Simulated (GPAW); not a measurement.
# BaO (Fm-3m): refractive index against wavelength

The refractive index of BaO (Fm-3m) below the direct gap (2.07 eV on the mesh) is read from one computed spectrum, n = √(Re ε).

The structure is cubic, space group Fm-3m (No. 225). Conventional cell: a = 5.500 Å, b = 5.500 Å, c = 5.500 Å, α = 90.00°, β = 90.00°, γ = 90.00°. Around Ba on site a lie 6 O at 2.75 Å. Around O on site b lie 6 Ba at 2.75 Å.

Method: GPAW 26.7.0, PBE, RPA, k-mesh 11×11×11, local fields up to 60 eV, Lorentzian half width 0.1 eV.

Launch of the response step: `OMP_NUM_THREADS=1 python df.py`. The run took 48 s, its band step included, on 1 thread of Arm Neoverse V2 (shared host).

```
wavelength (nm)  photon energy E (eV)       n
           3000                 0.413  2.0203
           2000                 0.620  2.0249
           1550                 0.800       ?
           1310                 0.946  2.0367
           1064                 1.165  2.0482
            850                 1.459  2.0700
```

In the single-oscillator model n² − 1 = E₀E_d/(E₀² − E²), so 1/(n² − 1) = E₀/E_d − E²/(E₀E_d) is linear in E².

Working, on the rows shown:

| x = E² (eV²) | y = 1/(n² − 1) |
| --- | --- |
| 0.170801 | 0.324505 |
| 0.384302 | 0.322558 |
| 0.895757 | 0.317647 |
| 1.35784 | 0.312977 |
| 2.12762 | 0.304423 |

Means: x̄ = 0.98727, ȳ = 0.31642. Σ(x − x̄)(y − ȳ) = -0.02537, Σ(x − x̄)² = 2.476. Slope = -0.02537 / 2.476 = -0.01025; intercept = ȳ − slope · x̄ = 0.32654. Turned back into n, the line misses the rows shown by at most 0.00088.

Fill in the last column of the withheld row.

At x = 0.63984 the line gives y = 0.31998, that is 2.0311. The run gave 2.0307, so the interpolation is off by 0.00035, 0.7 % of the range in the table.

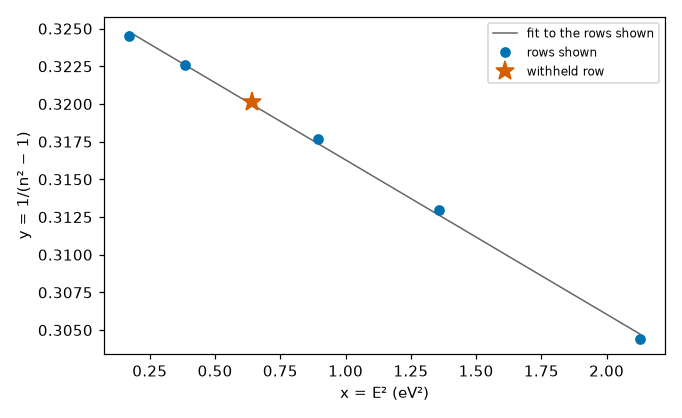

Refitted with all rows, the slope is -0.01026 and the intercept 0.32658. These give E₀ = √(intercept/−slope) = 5.64 eV and E_d = E₀/intercept = 17.3 eV; E₀ is 2.7 times the direct gap. The electronic limit at long wavelengths, without lattice vibrations, is n = √(1 + 1/intercept) = 2.015. The cell comes from an older database entry, whose edges can be off by a per cent or so. Excitons are left out; PBE gaps are as a rule too small. The values come from a sum over the points of one k-mesh and carry its error, which grows as the direct gap shrinks. This version of GPAW has incomplete matrix elements in the optical limit, which can lower ε − 1 by up to a tenth where first-row anions or d states rule. Spin-orbit coupling is left out.

[Logs are printed without paths, hosts, clocks, repeated set-up lines and the standing remarks that a program may print on its own settings, such as how far it seeks lower states.]
